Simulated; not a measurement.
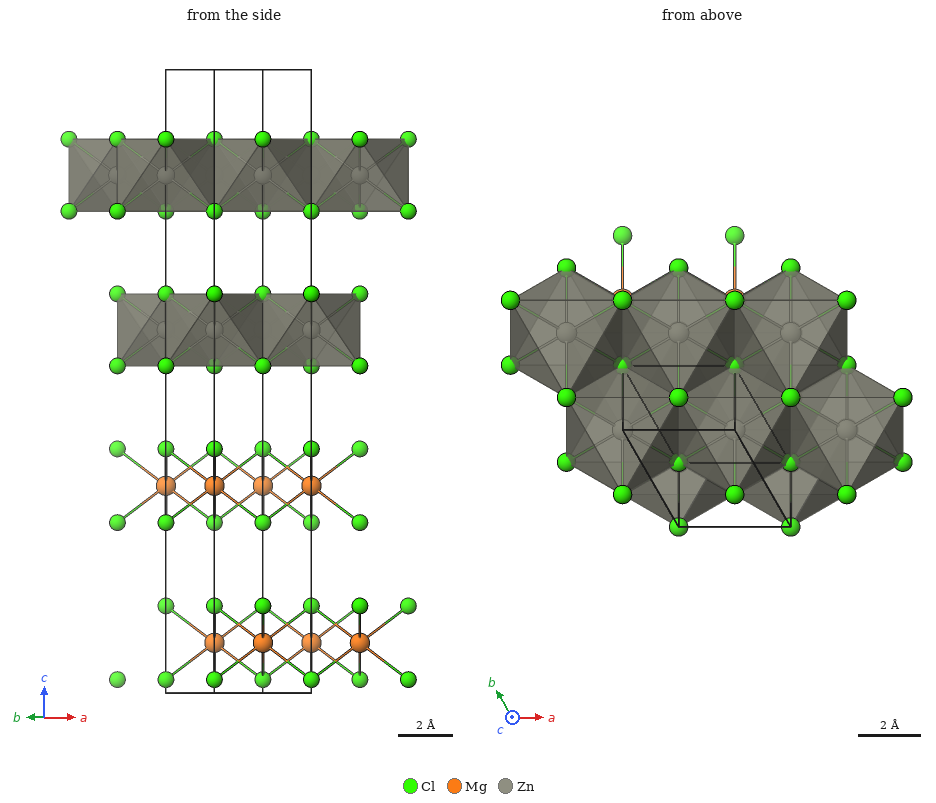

A polyhedral picture of a periodic stack of two materials, seen from the side and from above; the box is the simulation cell in a reduced setting, and 2×2 cells are drawn in the plane (a layer on the cell's face shows at both ends).

> What does the stack consist of?

MgCl2 (0 0 1) (R-3m, 6 atoms) and ZnCl2 (0 0 1) (R-3m, 6 atoms).

> Give the in-plane cell and the period of the stack.

The in-plane vectors are 3.62 and 3.62 Å long, those of MgCl2, to which ZnCl2 is strained; the stack repeats after 23.3 Å.

The atoms and the stacking vector were relaxed with DFT PBE+D3(BJ), scalar-relativistic, plane waves, PAW, the in-plane cell held. The two parents, named as they started, are listed structures, not always the stable forms, and thin layers can change their stacking on relaxation.

Run time: the PBE+D3(BJ) cell relaxation behind this (12 atoms in its input) took 55 s of wall time on one thread (processor not recorded). The program was a development build.
